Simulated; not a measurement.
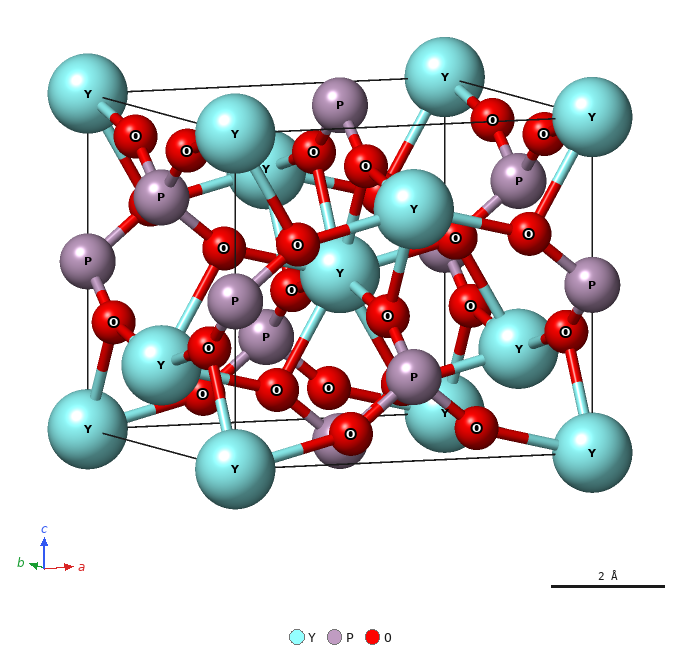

**Figure 1.** The structure as given in the input (ball-and-stick view of the cell 2 times as large as that of the calculation, set on its symmetry axes, seen slightly off an axis).

Run report: YPO4, field-gradient calculation

System: YPO4 (I4₁/amd, 12 atoms in the cell).
Method: DFT, PBE, all-electron PAW with datasets made for the crystal, scalar-relativistic, no spin polarisation.

It belongs to a series of runs on one base structure; here: all-electron datasets made for the crystal at the relaxed positions.

## Input
```yaml
crystal:
  lattice:
    - [-3.44085, 3.44085, 3.00885]
    - [3.44085, -3.44085, 3.00885]
    - [3.44085, 3.44085, -3.00885]
  atoms:
    - { symbol: "Y", position: [0.75, 0.25, 0.5] }
    - { symbol: "Y", position: [0.0, 0.0, 0.0] }
    - { symbol: P, position: [0.5, 0.5, 0.0] }
    - { symbol: P, position: [0.25, 0.75, 0.5] }
    - { symbol: O, position: [0.5153533004, 0.3393795537, 0.1759737468] }
    - { symbol: O, position: [0.0893795537, 0.4134058069, 0.3240262532] }
    - { symbol: O, position: [0.1634058069, 0.3393795537, 0.8240262532] }
    - { symbol: O, position: [0.0893795537, 0.7653533004, 0.6759737468] }
    - { symbol: O, position: [0.2346466996, 0.9106204463, 0.3240262532] }
    - { symbol: O, position: [0.6606204463, 0.4846466996, 0.8240262532] }
    - { symbol: O, position: [0.5865941931, 0.9106204463, 0.6759737468] }
    - { symbol: O, position: [0.6606204463, 0.8365941931, 0.1759737468] }
kpoints:
  mp_grid: { grid: [5, 5, 5] }
scf:
  occupations: { method: fermi_dirac, width: 0.02 }
hamiltonian:
  xc: pbe
  pseudopotentials: { kind: all_electron, datasets: crystal }
output:
  forces: true
  stress: true
  populations: false
  efg: { quadrupole_moments_barn: { O: -0.02558 }, contact_densities: true }
```

Machine: 1 thread of Arm Neoverse V2, 128 GiB of memory available, shared host.

Launch command:
```bash
dft run input.yaml --threads 1 --pin off --max-ram 2560MiB --backend cpu --events-out ev --progress --plain --runs-dir out
```

## The program's output
```
hamiltonian.pseudopotentials.datasets: crystal makes datasets for this crystal and solves the spheres of its atoms anew in each pass: cutoff 580.0 eV, the density's 2320.0 eV; recipe 16e62bbb76fc.33, for an error of 0.50 meV an atom under PBE, 6.0 meV for the cell; an energy difference from a run of another recipe may be off by several times the error for the cell, under r2SCAN by more, where some 0.1 meV an atom stays at smaller errors; O in spheres of 0.804 Å, 6 of its electrons in bands; P in spheres of 0.741 Å, 5 of its electrons in bands, 8 on its site; Y in spheres of 1.143 Å, 11 of its electrons in bands; only band paths and densities of states list, in semicore columns, the levels of the semicore shells that are solved separately: 2s of P, 2p of P
Y: output.efg is read without spin–orbit coupling, which moves field gradients at and beside such atoms by some per cent and up to a factor of two; PAW files take it under magnetization.noncollinear and magnetization.spin_orbit
Engine: dft, aarch64-unknown-linux-gnu
Pseudopotentials: kind: all_electron
Pseudopotential: Y, paw, valence charge 11, recommended cutoff 580 eV (normal), crystal/all_electron/pbe/scalar/gaussian/Y, Koelling and Harmon's equation, gaussian nucleus
Pseudopotential: P, paw, valence charge 13, recommended cutoff 580 eV (normal), crystal/all_electron/pbe/scalar/gaussian/P, Koelling and Harmon's equation, gaussian nucleus
Pseudopotential: O, paw, valence charge 6, recommended cutoff 580 eV (normal), crystal/all_electron/pbe/scalar/gaussian/O, Koelling and Harmon's equation, gaussian nucleus
Functional definition: PBE
  parameter kappa = 0.804
  parameter beta = 0.06672455060314922
  exchange = pbe_x(kappa = kappa, mu = beta*pi^2/3)
  correlation = pbe_c(beta = beta)
Crystal: 12 atoms, lattice volume = 142.493 Å³
Basis set: ecut = 580 eV, 4495 PW (Γ), exchange–correlation on 90×90×90 points (8 copies of the dense FFT grid, shifted against one another)
Bands: 52, of which v1, the nominal top of the filled ones, is band 40 counted from 1 (39 counted from 0)
Symmetry: 16 space group operations
Space group: I41/amd (ITA 141), of the structure as read, at distance tolerance 5.2e-5 Å
k-points: 18 of 125
Non-local potential: Y, projectors of the file, l = 0: 2, l = 1: 2, l = 2: 1
Non-local potential: P, projectors of the file, l = 0: 1, l = 1: 1
Non-local potential: O, projectors of the file, l = 0: 1, l = 1: 1
PAW form: soft (Blöchl's): semilocal exchange-correlation on the pseudo side does not see the compensation charge
PAW one-centre angular grid: Y, 590 points (default); XC on its mesh's 1831 points in the sphere
PAW one-centre angular grid: P, 110 points (default); XC on its mesh's 1785 points in the sphere
PAW one-centre angular grid: O, 110 points (default); XC on its mesh's 1873 points in the sphere
Initial density: superposition of atomic densities (neutral atoms: chi_scale 0, normalization atom)
Initial wavefunctions: pseudopotential atomic-orbital guess
Functional: x = pbe(κ = 0.804, μ = 0.2195149727645171), c = pbe(β = 0.06672455060314922)
iter 1 solved again at ethr=5.26e-2 eV; its pass at ethr=1.00e-1 eV (dr2=4.21e1 eV) is discarded
SCF iter   1: F=—  HF=-219271.032288 eV  |F-HF|=—  |Δ(HF+E_count)|=         —  Δρ=1.79e-1  dr2=4.02e1  ethr=5.26e-2  ⟨swp⟩=2.0  Hψ=5019  notcnv=0
preconditioner: auto → Resta (q_TF=auto, 2.478 Å⁻¹)  ε∞=3.2  [insulator: Δε(μ)=7.894 eV  Ē_g=18.243 eV  σ=0.020 eV  W_gap=1.00  n_scr=42 (ndim 8)  ℏωp=27.1 eV  f_vac=0.000  D(μ)=0.00/eV (n_scr^D=0)  ε∞_Penn≈3.2]
iter 2 solved again at ethr=1.77e-3 eV; its pass at ethr=5.03e-2 eV (dr2=1.42e0 eV) is discarded
SCF iter   2: F=—  HF=-219260.095707 eV  |F-HF|=—  |Δ(HF+E_count)|=    1.09e1  Δρ=4.95e-2  dr2=1.41e0  ethr=1.77e-3  ⟨swp⟩=4.2  Hψ=4477  notcnv=0  defer=11
SCF iter   3: F=—  HF=-219260.008252 eV  |F-HF|=—  |Δ(HF+E_count)|=   8.75e-2  Δρ=2.59e-2  dr2=4.73e-1  ethr=1.76e-3  ⟨swp⟩=3.1  Hψ=1894  notcnv=0  defer=7
SCF iter   4: F=—  HF=-219260.038712 eV  |F-HF|=—  |Δ(HF+E_count)|=   3.05e-2  Δρ=2.51e-3  dr2=1.03e-2  ethr=5.91e-4  ⟨swp⟩=5.6  Hψ=2504  notcnv=0  defer=6
SCF iter   5: F=—  HF=-219260.051278 eV  |F-HF|=—  |Δ(HF+E_count)|=   1.26e-2  Δρ=8.88e-4  dr2=1.17e-3  ethr=1.29e-5  ⟨swp⟩=4.8  Hψ=2864  notcnv=0  defer=11
SCF iter   6: F=—  HF=-219260.051414 eV  |F-HF|=—  |Δ(HF+E_count)|=   1.36e-4  Δρ=1.47e-4  dr2=3.68e-5  ethr=1.46e-6  ⟨swp⟩=3.4  Hψ=2062  notcnv=0  defer=6
SCF iter   7: F=—  HF=-219260.051449 eV  |F-HF|=—  |Δ(HF+E_count)|=   3.52e-5  Δρ=5.19e-5  dr2=5.17e-6  ethr=4.60e-8  ⟨swp⟩=3.2  Hψ=2075  notcnv=0  defer=3
SCF iter   8: F=—  HF=-219260.051456 eV  |F-HF|=—  |Δ(HF+E_count)|=   6.44e-6  Δρ=9.80e-6  dr2=1.64e-7  ethr=6.47e-9  ⟨swp⟩=3.2  Hψ=2088  notcnv=0  defer=3
SCF iter   9: F=-219260.051456 eV  HF=-219260.051456 eV  |F-HF|=7.80e-9  |Δ(HF+E_count)|=   1.64e-7  Δρ=1.83e-6  dr2=4.98e-9  ethr=2.05e-10  ⟨swp⟩=3.2  Hψ=2190  notcnv=0  defer=3
SCF 1 converged in 9 iterations: F = -219260.051445 eV  dr2 = 4.98e-9
  Residual-converged pass: ⟨swp⟩=3.6  Hψ=2077  notcnv=0  max |occ|·‖R‖ = 6.6e-6 eV (tolerance 6.7e-6 eV)  dr2=5.32e-9  dr2_onsite=1.02e-9  max |Δocc| = 0.0e0
  greatest PAW one-centre occupation: 0.966 electrons in one spin orbital (limit 2), on the Y atom at site 1 (counted from 0), in its partial waves of l = 0
```

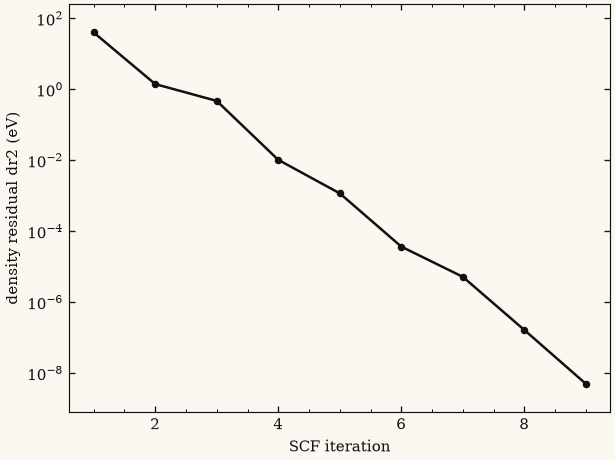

**Figure 2.** Convergence of the self-consistent field: density residual dr2 against the SCF iteration. The residual falls at every step.

```
SCF converged after 9 iterations
Free energy (F): -219260.051445 eV
Harris-Foulkes:  -219260.051445 eV  (|F-HF|=7.80e-9)
Internal energy: -219260.051445 eV  (E = F + TS)
E sigma→0 (E₀):  -219260.051445 eV
Past the cutoff: the bands carry plane waves up to 1.75 times it, of which those up to 1.5 times it add -0.000099 eV an atom, each by itself; the spheres take 0.000125 eV an atom off the energy for waves past 1.75 times it
By the cutoff:   a pressure is off by up to 0.006 GPa (1.2 times the spheres' own share and the shells' term, over an atom's volume, and 0.004 GPa: a bound that held against runs at twice the plane waves)
Past the cutoffs: a stress includes 0.0038 GPa for waves and charges beyond them, in addition to the slope of what the spheres take
In the spheres:  the bands' charges fall short by 2.6e-7 e at most (sound up to 1e-3), those of shells solved beside the bands by 9.5e-8 e (sound up to 5e-4)
Fermi energy:    10.827689 eV
--- Per-component energies (eV) ---
  E_band       = -208.958009
  E_kinetic    = 2170.370215
  E_local      = -9179.576258  (includes V_loc(G=0)·N_el)
  E_nonlocal   = -84.835151
  E_hartree    = 3844.663010
  E_xc         = -1005.860173
  E_vxc        = -1287.659875  (∫ρ·V_xc dr)
  E_paw        = -222406.304923  (= ΣΔE_a)
  E_vpaw       = -13265.491043  (= ΣTr[D̂ρ^β])
  E_ewald      = -6347.415799
  E_smearing   = -0.000000  (= −TS)
  E_closure    = 13748.907635  (closes the sum)
  Σ components = -219260.051445   (vs F -219260.051445, Δ=0.00e0)
  The terms above E_closure are by the made datasets' own strengths, without shells solved beside the bands.
--- Forces (eV/Å), atoms counted from 1 ---
  atom   1  Y     -0.00000000    -0.00000000     0.00000000
  atom   2  Y      0.00000000    -0.00000000    -0.00000000
  atom   3  P      0.00000000    -0.00000000     0.00000000
  atom   4  P     -0.00000000    -0.00000000    -0.00000000
  atom   5  O     -0.00000000     0.00638509     0.00118088
  atom   6  O     -0.00638509     0.00000000     0.00118088
  atom   7  O      0.00000000    -0.00638509     0.00118088
  atom   8  O      0.00638509     0.00000000     0.00118088
  atom   9  O     -0.00000000    -0.00638509    -0.00118088
  atom  10  O     -0.00638509     0.00000000    -0.00118088
  atom  11  O     -0.00000000     0.00638509    -0.00118088
  atom  12  O      0.00638509    -0.00000000    -0.00118088
  max |Σ_I F_I| component: 6.29e-18 eV/Å
--- Stress (GPa, compression-positive) ---
        4.628909       0.000000       0.000000
        0.000000       4.628909       0.000000
        0.000000       0.000000       4.855777
  P = ⅓ Tr σ = 4.7045 GPa (47.045 kbar)
  It holds what live shells' own plane waves past their cutoff add
--- PAW observables at the nuclei: V_zz in 10²¹ V/m², potentials from the cell's mean, atoms counted from 1 ---
  atom   1  Y  V_zz =    -2.345315   η = 0.0000   by run symmetry: allowed
            electrostatic potential = -5714.289792 V   contact ρ = 443957.920332 e/Å³
  atom   2  Y  V_zz =    -2.345315   η = 0.0000   by run symmetry: allowed
            electrostatic potential = -5714.289792 V   contact ρ = 443957.920332 e/Å³
  atom   3  P  V_zz =    -0.804178   η = 0.0000   by run symmetry: allowed
            electrostatic potential = -1492.271832 V   contact ρ = 16020.452470 e/Å³
  atom   4  P  V_zz =    -0.804178   η = 0.0000   by run symmetry: allowed
            electrostatic potential = -1492.271832 V   contact ρ = 16020.452470 e/Å³
  atom   5  O  V_zz =    +8.805638   η = 0.1723   by run symmetry: allowed   C_q = -5.4465 MHz
            electrostatic potential = -623.691497 V   contact ρ = 2156.284169 e/Å³
  atom   6  O  V_zz =    +8.805638   η = 0.1723   by run symmetry: allowed   C_q = -5.4465 MHz
            electrostatic potential = -623.691497 V   contact ρ = 2156.284167 e/Å³
  atom   7  O  V_zz =    +8.805638   η = 0.1723   by run symmetry: allowed   C_q = -5.4465 MHz
            electrostatic potential = -623.691497 V   contact ρ = 2156.284169 e/Å³
  atom   8  O  V_zz =    +8.805638   η = 0.1723   by run symmetry: allowed   C_q = -5.4465 MHz
            electrostatic potential = -623.691497 V   contact ρ = 2156.284167 e/Å³
  atom   9  O  V_zz =    +8.805638   η = 0.1723   by run symmetry: allowed   C_q = -5.4465 MHz
            electrostatic potential = -623.691497 V   contact ρ = 2156.284169 e/Å³
  atom  10  O  V_zz =    +8.805638   η = 0.1723   by run symmetry: allowed   C_q = -5.4465 MHz
            electrostatic potential = -623.691497 V   contact ρ = 2156.284167 e/Å³
  atom  11  O  V_zz =    +8.805638   η = 0.1723   by run symmetry: allowed   C_q = -5.4465 MHz
            electrostatic potential = -623.691497 V   contact ρ = 2156.284169 e/Å³
  atom  12  O  V_zz =    +8.805638   η = 0.1723   by run symmetry: allowed   C_q = -5.4465 MHz
            electrostatic potential = -623.691497 V   contact ρ = 2156.284167 e/Å³
```

## Summary

- outcome: converged
- space group (tolerance 0.01 Å): I4₁/amd (141)
- electrons in bands (core shells apart): 80
- free energy: −219260.0514 eV
- Fermi energy: 10.828 eV
- pressure: 4.70 GPa
- field gradient V_zz (10²¹ V/m²): Y −2.35, Y −2.35, P −0.80, P −0.80, O 8.81, O 8.81, O 8.81, O 8.81 (the first 8 of 12 sites)
- largest force (length of the vector): 0.006 eV/Å
- wall time: 62 s
- peak memory: 1.6 GiB

The program warns: the field gradients leave out spin–orbit coupling.
